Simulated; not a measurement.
**MgO: single-point calculation**

The run: single-point calculation of MgO (P6₃mc, 4 atoms in the cell). Method and program: DFT PBEsol, scalar-relativistic, plane waves, PAW, PAW set soft_1, no spin polarisation.

The structure derives from a Materials Project entry. Figures and captions count atoms from 1; the log counts them from 0 in places.

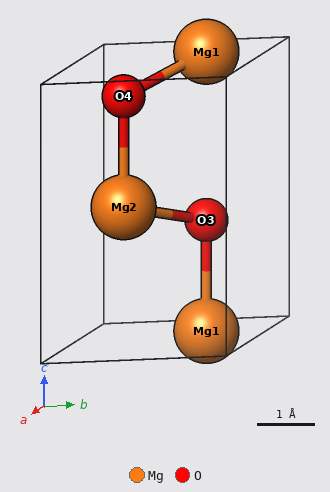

Figure 1. The input geometry (ball-and-stick view of the cell of the calculation, seen slightly off an axis; atoms are numbered from 1 in the order of the input). Near neighbours in the crystal (not all of them lie inside the picture): Mg has 4 O at 1.99 to 2.01 Å; O has 4 Mg at 1.99 to 2.01 Å.

The input
```yaml
crystal:
  lattice:
    - [3.3308865584, 0.0, 0.0]
    - [-1.6654432792, 2.8846323767, 0.0]
    - [0.0, 0.0, 5.0610490284]
  atoms:
    - { symbol: Mg, position: [0.3333333333, 0.6666666667, 0.0036583441] }
    - { symbol: Mg, position: [0.6666666667, 0.3333333333, 0.5036583441] }
    - { symbol: O, position: [0.3333333333, 0.6666666667, 0.4009416559] }
    - { symbol: O, position: [0.6666666667, 0.3333333333, 0.9009416559] }
basis:
  ecutwfc: 520.0
kpoints:
  mp_grid: { grid: [9, 9, 6] }
hamiltonian:
  xc: pbesol
  pseudopotentials: { kind: paw, paw: { folder: soft_1 } }
scf:
  occupations: { method: gaussian, width: 0.05 }
output:
  forces: true
  stress: true
  eigenvalues: true
  write_density: true
  write_potential: true
  elf: true
  volumetric_format: npy
```

Hardware: 1 thread of Intel Xeon @ 2.50GHz (Skylake/Cascade Lake), 64 GiB of memory available, shared host.

Launched with:
```bash
dft run input.yaml --threads 1 --pin off --max-ram 2048MiB --backend cpu --events-out ev --progress --plain --runs-dir out
```

What the program printed
```
Warning: [file] the record states the generating functional pbe (its physics header spells it `PBE`), which answers neither for hamiltonian.xc's functional nor for the pbesol family's — results may be inconsistent (PPs are generated against a specific XC)
Warning: [file] the record states the generating functional pbe (its physics header spells it `PBE`), which answers neither for hamiltonian.xc's functional nor for the pbesol family's — results may be inconsistent (PPs are generated against a specific XC)
Engine: dft, x86_64-unknown-linux-gnu
Pseudopotentials: kind: paw
Pseudopotential: Mg, paw, valence charge 10, recommended cutoff 420 eV (normal), [file]
Pseudopotential: O, paw, valence charge 6, recommended cutoff 420 eV (normal), [file]
Functional definition: PBEsol
  exchange = pbesol_x
  correlation = pbesol_c
Crystal: 4 atoms, lattice volume = 48.628 Å³
Basis set: ecut = 520 eV, 1303 PW (Γ), exchange–correlation on 50×50×80 points (8 copies of the dense FFT grid, shifted against one another)
Bands: 20, of which v1, the nominal top of the filled ones, is band 16 counted from 1 (15 counted from 0)
Symmetry: 12 space group operations
Space group: P63mc (ITA 186), of the structure as read, at distance tolerance 3.7e-5 Å
k-points: 48 of 486 (time reversal used)
Non-local potential: Mg, projectors of the file, l = 0: 3, l = 1: 2, l = 2: 1
Non-local potential: O, projectors of the file, l = 0: 2, l = 1: 2, l = 2: 1
PAW form: soft (Blöchl's): semilocal exchange-correlation on the pseudo side does not see the compensation charge
PAW frozen core: Mg, regenerated for the run's functional, and the local potential with it (the file was generated under x = pbe(κ = 0.804, μ = 0.2195149727645171), c = pbe(β = 0.06672455060314922))
PAW frozen core: O, regenerated for the run's functional, and the local potential with it (the file was generated under x = pbe(κ = 0.804, μ = 0.2195149727645171), c = pbe(β = 0.06672455060314922))
PAW one-centre angular grid: Mg, 110 points (default); XC on 64 Gauss nodes
PAW one-centre angular grid: O, 110 points (default); XC on 64 Gauss nodes
Initial density: superposition of atomic densities (chi_scale 0.1, normalization cell, long waves kept (reshape's long-wave potential 0.00 eV rms))
Initial wavefunctions: pseudopotential atomic-orbital guess
Functional: x = pbesol(κ = 0.804, μ = 0.12345679012345678), c = pbesol(β = 0.046)
SCF iter   1: F=—  HF=-4951.576208 eV  |F-HF|=—  |Δ(HF+E_count)|=         —  Δρ=6.65e-2  dr2=1.62e0  ethr=3.10e-3  ⟨swp⟩=6.0  Hψ=4570  notcnv=0
preconditioner: auto → Resta (q_TF=auto, 2.544 Å⁻¹)  ε∞=3.3  [insulator: Δε(μ)=3.324 eV  Ē_g=13.944 eV  σ=0.050 eV  W_gap=1.00  n_scr=22 (ndim 8)  ℏωp=21.3 eV  f_vac=0.000  D(μ)=0.00/eV (n_scr^D=0)  ε∞_Penn≈3.3]
SCF iter   2: F=—  HF=-4951.313478 eV  |F-HF|=—  |Δ(HF+E_count)|=   2.63e-1  Δρ=3.50e-2  dr2=5.20e-1  ethr=3.10e-3  ⟨swp⟩=3.0  Hψ=1949  notcnv=0
SCF iter   3: F=—  HF=-4951.276466 eV  |F-HF|=—  |Δ(HF+E_count)|=   3.70e-2  Δρ=6.03e-3  dr2=2.66e-2  ethr=1.62e-3  ⟨swp⟩=3.0  Hψ=1769  notcnv=0
SCF iter   4: F=—  HF=-4951.277939 eV  |F-HF|=—  |Δ(HF+E_count)|=   1.47e-3  Δρ=3.25e-3  dr2=3.50e-3  ethr=8.32e-5  ⟨swp⟩=2.6  Hψ=1729  notcnv=0
SCF iter   5: F=—  HF=-4951.277883 eV  |F-HF|=—  |Δ(HF+E_count)|=   5.54e-5  Δρ=1.09e-3  dr2=4.30e-4  ethr=1.09e-5  ⟨swp⟩=2.0  Hψ=1471  notcnv=0
SCF iter   6: F=—  HF=-4951.278185 eV  |F-HF|=—  |Δ(HF+E_count)|=   3.01e-4  Δρ=2.20e-4  dr2=2.04e-5  ethr=1.34e-6  ⟨swp⟩=2.0  Hψ=1246  notcnv=0
SCF iter   7: F=—  HF=-4951.278228 eV  |F-HF|=—  |Δ(HF+E_count)|=   4.37e-5  Δρ=2.44e-5  dr2=2.75e-7  ethr=6.37e-8  ⟨swp⟩=2.0  Hψ=1286  notcnv=0
SCF iter   8: F=-4951.278228 eV  HF=-4951.278228 eV  |F-HF|=1.97e-9  |Δ(HF+E_count)|=   2.60e-7  Δρ=3.91e-6  dr2=4.99e-9  ethr=3.13e-10  ⟨swp⟩=10.1  Hψ=7376  notcnv=0
SCF 1 converged in 8 iterations: F = -4951.278228 eV  dr2 = 4.99e-9
  greatest PAW one-centre occupation: 1.000 electrons in one spin orbital (limit 2), on the Mg atom at site 1 (counted from 0), in its partial waves of l = 0
```

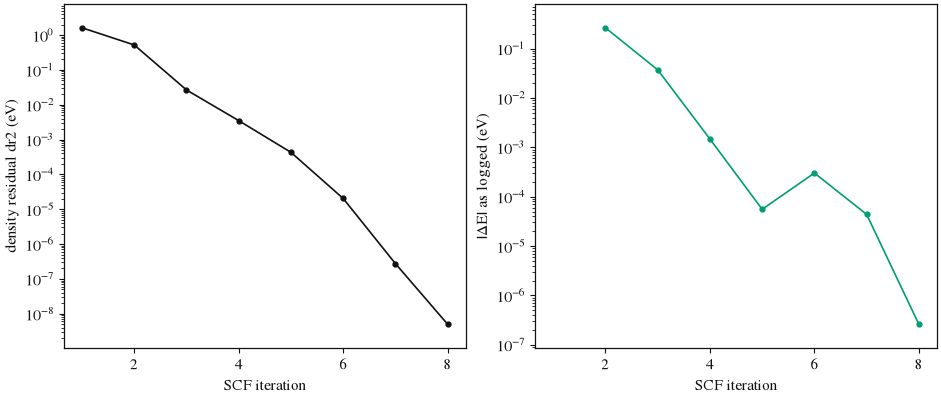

Figure 2. Convergence of the self-consistent field: density residual dr2 and size of the energy change against the SCF iteration. The residual falls at every step.

```
SCF converged after 8 iterations
Free energy (F): -4951.278228 eV
Harris-Foulkes:  -4951.278228 eV  (|F-HF|=1.97e-9)
Internal energy: -4951.278228 eV  (E = F + TS)
E sigma→0 (E₀):  -4951.278228 eV
Fermi energy:    6.194434 eV
--- Per-component energies (eV) ---
  E_band       = -679.904436
  E_kinetic    = 480.890159
  E_local      = -3942.455893  (includes V_loc(G=0)·N_el)
  E_nonlocal   = 495.850761
  E_hartree    = 1353.701628
  E_xc         = -196.608820
  E_vxc        = -253.101238  (∫ρ·V_xc dr)
  E_paw        = -892.322315  (= ΣΔE_a)
  E_vpaw       = -168.489023  (= ΣTr[D̂ρ^β])
  E_aug_tail   = 0.000445  (compensation charges beyond the density's cutoff)
  E_ewald      = -2250.522493
  E_core_change = 0.188300  (= ΣΔE_core)
  E_smearing   = -0.000000  (= −TS)
  E_closure    = 0.000000  (closes the sum)
  Σ components = -4951.278228   (vs F -4951.278228, Δ=0.00e0)
--- Forces (eV/Å), atoms counted from 1 ---
  atom   1  Mg     0.00000000    -0.00000000     0.02158817
  atom   2  Mg     0.00000000     0.00000000     0.02158817
  atom   3  O      0.00000000    -0.00000000    -0.02160897
  atom   4  O      0.00000000     0.00000000    -0.02160897
  max |Σ_I F_I| component: 4.16e-5 eV/Å
--- Stress (GPa, compression-positive) ---
       -2.975752       0.000000       0.000000
       -0.000000      -2.975752       0.000000
        0.000000       0.000000      -2.585768
  P = ⅓ Tr σ = -2.8458 GPa (-28.458 kbar)
--- Band table (eV; the first three rows and the last of 48) ---
  k-point 0: bands = ["-66.9317", "-66.9279", "-33.9222", "-33.8785", "-33.8714", "-33.8714", "-33.8636", "-33.8636", "-11.4780", "-10.6966", "1.3729", "3.8675", "3.8675", "4.1893", "4.1893", "4.5802", "7.8086", "12.7955", "14.5418", "18.4387"]
  k-point 1: bands = ["-66.9315", "-66.9282", "-33.9193", "-33.8814", "-33.8708", "-33.8708", "-33.8642", "-33.8642", "-11.4286", "-10.7523", "1.5179", "3.8882", "3.8882", "4.1669", "4.1669", "4.1876", "8.2521", "12.3076", "15.0542", "18.4522"]
  k-point 2: bands = ["-66.9308", "-66.9289", "-33.9114", "-33.8895", "-33.8694", "-33.8694", "-33.8656", "-33.8656", "-11.2918", "-10.9018", "1.9380", "3.3931", "3.9454", "3.9454", "4.1063", "4.1063", "9.2061", "11.3655", "16.1009", "18.5718"]
  k-point 47: bands = ["-66.9283", "-66.9283", "-33.9083", "-33.9083", "-33.8813", "-33.8813", "-33.8772", "-33.8772", "-10.6575", "-10.6575", "2.0184", "2.0184", "2.5319", "2.5319", "4.2103", "4.2103", "12.8167", "12.8167", "14.2103", "14.2103"]
```

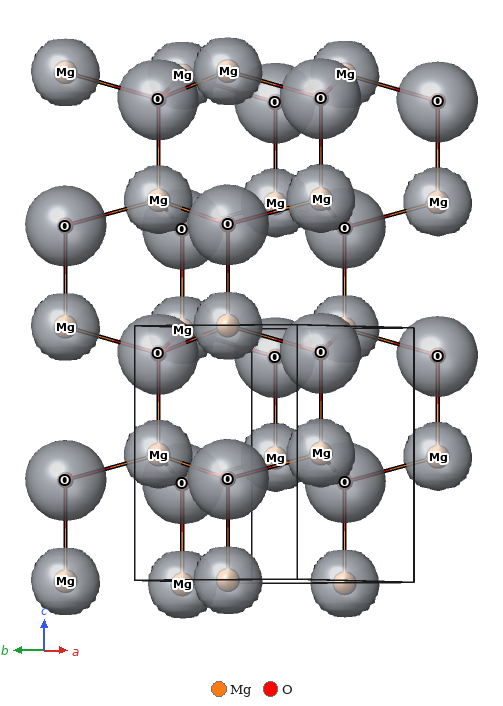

Figure 3. Isosurface of the valence electron density at 0.8 e/Å³ (grey), seen at an oblique angle. Sticks mark near contacts. The outline is the cell set on symmetry axes. At this value the density breaks into separate islands; it holds about 80 % of the electrons treated as valence (semicore included). It is pinched off along the Mg–O (1.99 Å) contacts. On the grid the lowest density along these lines, outside the cores, is 0.36 e/Å³ (Mg–O, 1.99 Å). Core electrons are frozen (PAW), so the fields are smoothed inside the atomic spheres.

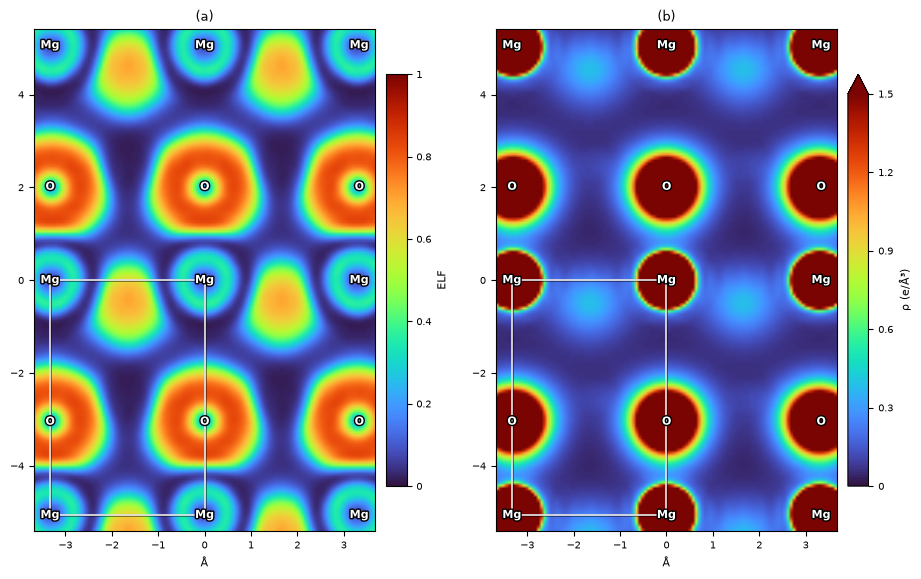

Figure 4. (a) ELF; (b) valence charge density (pseudo) on the (100) plane of the conventional cell. The section cuts through Mg and O sites. Mg–O (2.01 Å): ρ is about 0.43 e/Å³ halfway; the ELF is about 0.40 at the midpoint. Away from the nuclei the density in this plane falls to 0.04 e/Å³ at its lowest.

Summary

| quantity | value |
| --- | --- |
| outcome | converged |
| space group (tolerance 0.01 Å) | P6₃mc (186) |
| electrons treated | 32 |
| free energy | −4951.2782 eV |
| Fermi energy | 6.194 eV |
| gap on the k-point mesh | 3.23 eV |
| pressure | −2.85 GPa |
| largest force (length of the vector) | 0.022 eV/Å |
| wall time | 8.6 s |
| peak memory | 0.4 GiB |

The program warns: the PAW datasets were made with another functional.
